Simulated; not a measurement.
# Electron bands of Se

Selenium (Se) in the trigonal space group P3₂21; a = 4.355 Å and c = 4.949 Å. The plot shows bands computed with PBE (a plane-wave cutoff of 420 eV and 9 × 9 × 6 k-points). Dots are the computed points. Zero is the top of the valence band.

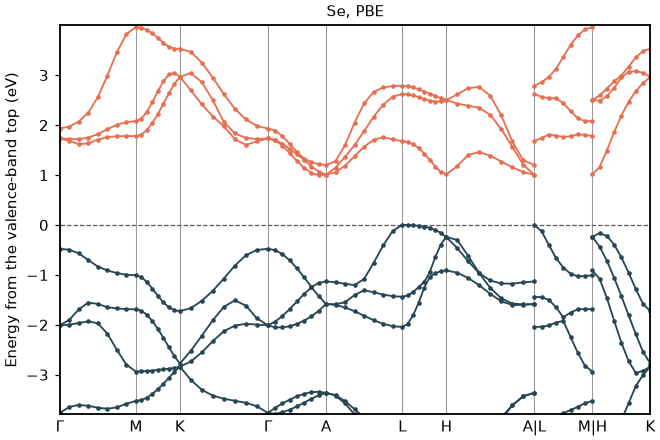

## Exercises

1. Where on the path is the highest filled state?
2. Where does the lowest empty state lie?
3. Is the gap on this path direct, and how large is it?

## Answers

1. At L.
2. Between A and Γ (about 13 % of the way from A).
3. Indirect, 1.00 eV; the smallest vertical gap is 1.22 eV.

Gaps from PBE tend to fall short of measured ones, often by a third or more. The run leaves out spin–orbit coupling, which splits some of these bands by up to a few tenths of an eV.

Wall times of the underlying runs (PBE, Se, 3 atoms, k-mesh 9×9×6, cutoff 420 eV), all on 2 threads of AMD EPYC 9R45 (Zen 5), shared host:

| run | dense mesh | wall time |
| --- | --- | --- |
| relaxation of atoms | – | 9 s |
| SCF, dense-mesh levels and bands, from a saved state | 18×18×12 | 11 s |
